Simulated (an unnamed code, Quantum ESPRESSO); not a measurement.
**NaHO: band edges in two programs**

Aim: do two plane-wave programs agree on the gap, masses and deformation potentials of NaHO?

Calculated with Quantum ESPRESSO 7.5 and the unnamed code; DFT PBEsol, scalar-relativistic, plane waves, GBRV ultrasoft pseudopotentials, in the first sound run; inputs show where later runs differ.

**1. Set-up**

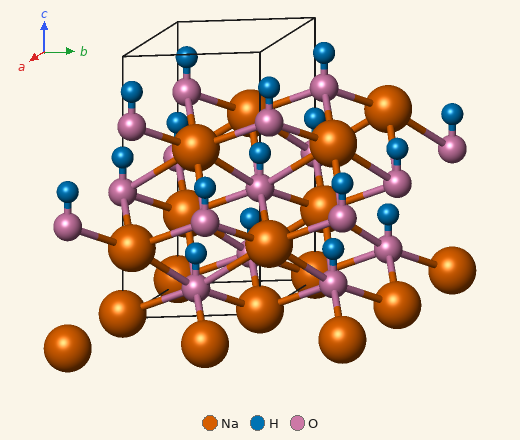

Start, viewed slightly off an axis; sodium orange, hydrogen blue, oxygen pink. 2×2×1 cells are drawn. This picture shows the conventional cell, with its axes. Bonds to atoms that aren't drawn are left out. Some periodic images of atoms are drawn too.

**2. Ground state, Quantum ESPRESSO**

The self-consistent density of the unstrained cell, on which its band runs build.

File scf.in:

```
&CONTROL
  calculation = 'scf'
  prefix      = 'x'
  outdir      = './tmp'
  pseudo_dir  = './pseudo'
  tprnfor     = .true.
  tstress     = .true.
/
&SYSTEM
  ibrav       = 0
  nat         = 3
  ntyp        = 3
  ecutwfc     = 45.0
  ecutrho     = 270.0
  occupations = 'fixed'
  nbnd        = 10
/
&ELECTRONS
  conv_thr         = 1.0d-12
  mixing_beta      = 0.7
  electron_maxstep = 100
/
ATOMIC_SPECIES
 Na     22.9898  Na.upf
 H       1.0080  H.upf
 O      15.9990  O.upf
CELL_PARAMETERS angstrom
     1.878585722    1.084601972    2.464247076
    -1.878585722    1.084601972    2.464247076
     0.000000000   -2.169203944    2.464247076
ATOMIC_POSITIONS crystal
 Na     0.017085973   0.017085973   0.017085973
 H      0.614552942   0.614552942   0.614552942
 O      0.481566085   0.481566085   0.481566085
K_POINTS automatic
 9 9 9 0 0 0
```

Run with:

```bash
$ OMP_NUM_THREADS=1 mpirun -n 4 pw.x -nk 4 -in scf.in > scf.out
```

The log of the run:

```text
Program PWSCF v.7.5

     This program is part of the open-source Quantum ESPRESSO suite
     for quantum simulation of materials; please cite
         "P. Giannozzi et al., J. Phys.:Condens. Matter 21 395502 (2009);
         "P. Giannozzi et al., J. Phys.:Condens. Matter 29 465901 (2017);
         "P. Giannozzi et al., J. Chem. Phys. 152 154105 (2020);
     in publications or presentations arising from this work. More details at

     Message from routine setup:
     using ibrav=0 with symmetry is DISCOURAGED, use correct ibrav instead

     G-vector sticks info
     --------------------
     sticks:   dense  smooth     PW     G-vecs:    dense   smooth      PW
     Sum         777     523    173                15211     8275    1559

     Using Slab Decomposition

     bravais-lattice index     =            0
     lattice parameter (alat)  =       6.2039  a.u.
     unit-cell volume          =     203.2982 (a.u.)^3
     number of atoms/cell      =            3
     number of atomic types    =            3
     number of electrons       =        16.00
     number of Kohn-Sham states=           10
     kinetic-energy cutoff     =      45.0000  Ry
     charge density cutoff     =     270.0000  Ry
     scf convergence threshold =      1.0E-12
     mixing beta               =       0.7000
     number of iterations used =            8  plain     mixing
     Exchange-correlation= SLA  PW   PSX  PSC
                           (   1   4  10   8   0   0   0)

     celldm(1)=   6.203934  celldm(2)=   0.000000  celldm(3)=   0.000000
     celldm(4)=   0.000000  celldm(5)=   0.000000  celldm(6)=   0.000000

     crystal axes: (cart. coord. in units of alat)
               a(1) = (   0.572220   0.330371   0.750613 )
               a(2) = (  -0.572220   0.330371   0.750613 )
               a(3) = (   0.000000  -0.660742   0.750613 )

     reciprocal axes: (cart. coord. in units 2 pi/alat)
               b(1) = (  0.873790  0.504483  0.444082 )
               b(2) = ( -0.873790  0.504483  0.444082 )
               b(3) = (  0.000000 -1.008966  0.444082 )

     PseudoPot. # 1 for Na read from file:
     ./pseudo/Na.upf
     Pseudo is Ultrasoft, Zval =  9.0
     Using radial grid of  819 points,  5 beta functions with:
                l(1) =   0
                l(2) =   0
                l(3) =   1
                l(4) =   1
                l(5) =   2
     Q(r) pseudized with  8 coefficients,  rinner =    1.250   1.250   1.250
                                                       1.250   1.250

     PseudoPot. # 2 for H  read from file:
     ./pseudo/H.upf
     Pseudo is Ultrasoft, Zval =  1.0
     Using radial grid of  615 points,  2 beta functions with:
                l(1) =   0
                l(2) =   0
     Q(r) pseudized with  8 coefficients,  rinner =    0.700

     PseudoPot. # 3 for O  read from file:
     ./pseudo/O.upf
     Pseudo is Ultrasoft + core correction, Zval =  6.0
     Using radial grid of  737 points,  5 beta functions with:
                l(1) =   0
                l(2) =   0
                l(3) =   1
                l(4) =   1
                l(5) =   2
     Q(r) pseudized with  8 coefficients,  rinner =    0.900   0.900   0.900
                                                       0.900   0.900

     atomic species   valence    mass     pseudopotential
     Na                9.00    22.98980     Na( 1.00)
     H                 1.00     1.00800     H ( 1.00)
     O                 6.00    15.99900     O ( 1.00)

      6 Sym. Ops. (no inversion) found

   Cartesian axes

     site n.     atom                  positions (alat units)
         1        Na     tau(   1) = (  -0.0000000  -0.0000000   0.0384749  )
         2        H      tau(   2) = (   0.0000000  -0.0000000   1.3838740  )
         3        O      tau(   3) = (   0.0000000   0.0000000   1.0844090  )

     number of k points=    85
                       cart. coord. in units 2pi/alat
        k(    1) = (   0.0000000   0.0000000   0.0000000), wk =   0.0027435
        k(    2) = (   0.0000000  -0.1121074   0.0493424), wk =   0.0164609
        k(    3) = (   0.0000000  -0.2242147   0.0986848), wk =   0.0164609
        k(    4) = (   0.0000000  -0.3363221   0.1480272), wk =   0.0164609
        k(    5) = (   0.0000000  -0.4484294   0.1973696), wk =   0.0164609
        k(    6) = (  -0.0970878  -0.0560537   0.0986848), wk =   0.0164609
        k(    7) = (  -0.0970878  -0.1681610   0.1480272), wk =   0.0329218
        k(    8) = (  -0.0970878  -0.2802684   0.1973696), wk =   0.0329218
        k(    9) = (  -0.0970878  -0.3923758   0.2467120), wk =   0.0329218
        k(   10) = (  -0.0970878   0.5044831  -0.1480272), wk =   0.0329218
        k(   11) = (  -0.0970878   0.3923758  -0.0986848), wk =   0.0329218
        k(   12) = (  -0.0970878   0.2802684  -0.0493424), wk =   0.0329218
        k(   13) = (  -0.0970878   0.1681610  -0.0000000), wk =   0.0164609
        k(   14) = (  -0.1941756  -0.1121074   0.1973696), wk =   0.0164609
        k(   15) = (  -0.1941756  -0.2242147   0.2467120), wk =   0.0329218
        k(   16) = (  -0.1941756  -0.3363221   0.2960544), wk =   0.0329218
[...]
k(   78) = (  -0.0000000   0.7847515   0.0986848), wk =   0.0164609
        k(   79) = (  -0.0000000   0.6726441   0.1480272), wk =   0.0164609
        k(   80) = (  -0.0970878  -0.0560537   0.5427664), wk =   0.0164609
        k(   81) = (  -0.0970878   0.8408052   0.1480272), wk =   0.0329218
        k(   82) = (  -0.0970878   0.7286978   0.1973696), wk =   0.0329218
        k(   83) = (   0.6796147   0.3923758  -0.2467120), wk =   0.0164609
        k(   84) = (  -0.0000000   0.0000000   0.5921088), wk =   0.0054870
        k(   85) = (  -0.0000000   0.8968589   0.1973696), wk =   0.0164609

     Dense  grid:    15211 G-vectors     FFT dimensions: (  36,  36,  36)

     Smooth grid:     8275 G-vectors     FFT dimensions: (  27,  27,  27)

     Check: negative core charge=   -0.000003

     Initial potential from superposition of free atoms

     starting charge      15.9936, renormalised to      16.0000
     Starting wfcs are   10 randomized atomic wfcs

     per-process dynamical memory:    22.7 Mb

     Self-consistent Calculation

     iteration #  1     ecut=    45.00 Ry     beta= 0.70
     Davidson diagonalization with overlap
     ethr =  1.00E-02,  avg # of iterations =  3.8

     total energy              =    -128.47012716 Ry
     estimated scf accuracy    <       0.45494120 Ry

     iteration #  2     ecut=    45.00 Ry     beta= 0.70
     Davidson diagonalization with overlap
     ethr =  2.84E-03,  avg # of iterations =  2.4

[...]
k =-0.1942-0.3363 0.2961 (  1042 PWs)   bands (ev):

   -46.8954 -19.0857 -18.9963 -18.9735 -14.7824  -2.3639   0.8357   1.4904
[...]
k =-0.1942 0.5605-0.0987 (  1036 PWs)   bands (ev):

[...]
k =-0.1942 0.4484-0.0493 (  1030 PWs)   bands (ev):

[...]
k =-0.1942 0.3363-0.0000 (  1032 PWs)   bands (ev):

[...]
k =-0.2913-0.1682 0.2961 (  1032 PWs)   bands (ev):

[...]
k =-0.2913-0.2803 0.3454 (  1032 PWs)   bands (ev):

[...]
k =-0.2913 0.6166-0.0493 (  1025 PWs)   bands (ev):

[...]
k =-0.2913 0.5045-0.0000 (  1034 PWs)   bands (ev):

[...]
k =-0.3884-0.2242 0.3947 (  1029 PWs)   bands (ev):

[...]
k =-0.3884 0.6726-0.0000 (  1028 PWs)   bands (ev):

[...]
k =-0.0000 0.0000 0.1480 (  1039 PWs)   bands (ev):

[...]
k =-0.0000-0.1121 0.1974 (  1045 PWs)   bands (ev):

[...]
k =-0.0000-0.2242 0.2467 (  1043 PWs)   bands (ev):

[...]
k =-0.0000-0.3363 0.2961 (  1045 PWs)   bands (ev):

[...]
k =-0.0000 0.5605-0.0987 (  1039 PWs)   bands (ev):

[...]
k =-0.0000 0.4484-0.0493 (  1039 PWs)   bands (ev):

[...]
k =-0.0000 0.3363-0.0000 (  1041 PWs)   bands (ev):

[...]
k =-0.0000 0.2242 0.0493 (  1045 PWs)   bands (ev):

[...]
k =-0.0971-0.0561 0.2467 (  1053 PWs)   bands (ev):

[...]
k =-0.0971-0.1682 0.2961 (  1043 PWs)   bands (ev):

[...]
k =-0.0971-0.2803 0.3454 (  1046 PWs)   bands (ev):

[...]
k =-0.0971 0.6166-0.0493 (  1037 PWs)   bands (ev):

[...]
k =-0.0971 0.5045-0.0000 (  1042 PWs)   bands (ev):

[...]
k =-0.0971 0.3924 0.0493 (  1032 PWs)   bands (ev):

[...]
k =-0.0971 0.2803 0.0987 (  1041 PWs)   bands (ev):

[...]
k =-0.1942-0.1121 0.3454 (  1042 PWs)   bands (ev):

[...]
k =-0.1942-0.2242 0.3947 (  1041 PWs)   bands (ev):

[...]
k =-0.1942 0.6726-0.0000 (  1027 PWs)   bands (ev):

[...]
k =-0.1942 0.5605 0.0493 (  1031 PWs)   bands (ev):

[...]
k =-0.1942 0.4484 0.0987 (  1032 PWs)   bands (ev):

[...]
k =-0.1942 0.3363 0.1480 (  1039 PWs)   bands (ev):

[...]
k =-0.2913-0.1682 0.4441 (  1039 PWs)   bands (ev):

[...]
k =-0.2913 0.7287 0.0493 (  1031 PWs)   bands (ev):

[...]
k =-0.2913 0.6166 0.0987 (  1025 PWs)   bands (ev):

[...]
k =-0.2913 0.5045 0.1480 (  1036 PWs)   bands (ev):

[...]
k =-0.2913 0.3924 0.1974 (  1037 PWs)   bands (ev):

[...]
k = 0.4854 0.2803-0.3454 (  1025 PWs)   bands (ev):

[...]
k = 0.4854 0.1682-0.2961 (  1029 PWs)   bands (ev):

[...]
k = 0.4854 0.0561-0.2467 (  1036 PWs)   bands (ev):

[...]
k = 0.3884 0.2242-0.2467 (  1023 PWs)   bands (ev):

[...]
k = 0.3884 0.1121-0.1974 (  1033 PWs)   bands (ev):

[...]
k = 0.2913 0.1682-0.1480 (  1034 PWs)   bands (ev):

[...]
k =-0.0000 0.0000 0.2961 (  1048 PWs)   bands (ev):

[...]
k =-0.0000-0.1121 0.3454 (  1040 PWs)   bands (ev):

[...]
k =-0.0000-0.2242 0.3947 (  1042 PWs)   bands (ev):

[...]
k =-0.0000 0.6726-0.0000 (  1029 PWs)   bands (ev):

[...]
k =-0.0000 0.5605 0.0493 (  1036 PWs)   bands (ev):

[...]
k =-0.0000 0.4484 0.0987 (  1041 PWs)   bands (ev):

[...]
k =-0.0971-0.0561 0.3947 (  1038 PWs)   bands (ev):

[...]
k =-0.0971-0.1682 0.4441 (  1044 PWs)   bands (ev):

[...]
k =-0.0971 0.7287 0.0493 (  1033 PWs)   bands (ev):

[...]
k =-0.0971 0.6166 0.0987 (  1030 PWs)   bands (ev):

[...]
k =-0.1942-0.1121 0.4934 (  1043 PWs)   bands (ev):

[...]
k =-0.1942 0.5605 0.1974 (  1032 PWs)   bands (ev):

[...]
k = 0.5825 0.3363-0.2961 (  1033 PWs)   bands (ev):

[...]
k = 0.5825 0.2242-0.2467 (  1029 PWs)   bands (ev):

[...]
k = 0.4854 0.2803-0.1974 (  1030 PWs)   bands (ev):

[...]
k =-0.0000 0.0000 0.4441 (  1024 PWs)   bands (ev):

[...]
k =-0.0000-0.1121 0.4934 (  1034 PWs)   bands (ev):

[...]
k =-0.0000 0.7848 0.0987 (  1034 PWs)   bands (ev):

   -46.8919 -19.0768 -19.0138 -18.9923 -14.6361  -2.9700   0.9604   1.3901
     9.7440  11.7295

          k =-0.0000 0.6726 0.1480 (  1036 PWs)   bands (ev):

   -46.8922 -19.0562 -19.0286 -18.9982 -14.6611  -2.7658   0.7392   1.3152
    10.1174  12.0113

          k =-0.0971-0.0561 0.5428 (  1032 PWs)   bands (ev):

   -46.8915 -19.0881 -19.0002 -18.9942 -14.6139  -3.1397   1.2785   1.3273
     9.2382  11.8238

          k =-0.0971 0.8408 0.1480 (  1032 PWs)   bands (ev):

   -46.8911 -19.0820 -19.0080 -18.9983 -14.6060  -3.0966   1.1044   1.2846
     9.6219  12.0378

          k =-0.0971 0.7287 0.1974 (  1035 PWs)   bands (ev):

   -46.8915 -19.0613 -19.0194 -19.0052 -14.6364  -2.9069   0.9296   1.2039
    10.0532  12.3044

          k = 0.6796 0.3924-0.2467 (  1033 PWs)   bands (ev):

   -46.8910 -19.0774 -19.0090 -19.0030 -14.6060  -3.0737   1.0747   1.2312
     9.7513  12.2281

          k =-0.0000 0.0000 0.5921 (  1039 PWs)   bands (ev):

   -46.8908 -19.0997 -18.9965 -18.9965 -14.5703  -3.2761   1.3164   1.3164
     9.0831  12.0876

          k =-0.0000 0.8969 0.1974 (  1027 PWs)   bands (ev):

   -46.8906 -19.0961 -19.0018 -18.9976 -14.5671  -3.2518   1.2137   1.2973
     9.2947  12.2193

     highest occupied, lowest unoccupied level (ev):     1.9091    5.2661

!    total energy              =    -128.67860471 Ry
     estimated scf accuracy    <          8.4E-13 Ry

     The total energy is the sum of the following terms:
     one-electron contribution =     -81.15574895 Ry
     hartree contribution      =      46.15908853 Ry
     xc contribution           =     -22.10608470 Ry
     ewald contribution        =     -71.57585959 Ry

     convergence has been achieved in  11 iterations

     Forces acting on atoms (cartesian axes, Ry/au):

     atom    1 type  1   force =     0.00000000   -0.00000000   -0.00001131
     atom    2 type  2   force =    -0.00000000    0.00000000    0.00001814
     atom    3 type  3   force =    -0.00000000    0.00000000   -0.00000682

     Total force =     0.000022     Total SCF correction =     0.000003
     SCF correction compared to forces is large: reduce conv_thr to get better values

     Computing stress (Cartesian axis) and pressure

          total   stress  (Ry/bohr**3)                   (kbar)     P=        0.38
   0.00000253   0.00000000  -0.00000000            0.37        0.00       -0.00
  -0.00000000   0.00000253  -0.00000000           -0.00        0.37       -0.00
   0.00000000   0.00000000   0.00000267            0.00        0.00        0.39

     Writing all to output data dir ./tmp/x.save/ :
     XML data file, charge density, pseudopotentials, collected wavefunctions

   JOB DONE.
```

Wall time 4.6 s (4 MPI ranks of Arm Neoverse V2, shared host); peak memory 0.09 GiB.

Numbers from this step:

| Item | Value |
| --- | --- |
| free energy | -1750.7616 eV |
| energy per atom | -583.5872 eV |
| volume per atom | 10.04 Å³ |
| pressure | 0.03767 GPa |
| gap on the ground-state mesh | 3.357 eV |

At this level the gap is 3.36 eV on the k-mesh of the self-consistent run, which can miss the band edges.

(Continued in part 2 of 4.)

[Launcher and loader lines and one remark on files are left out of these logs.]

[Logs are printed without paths, hosts, clocks, repeated set-up lines and the standing remarks that a program may print on its own settings, such as how far it seeks lower states.]

[Hosts, paths, dates, database ids (printed as entryN), source tags and the programs' standing remarks are cut or masked in the printed files.]
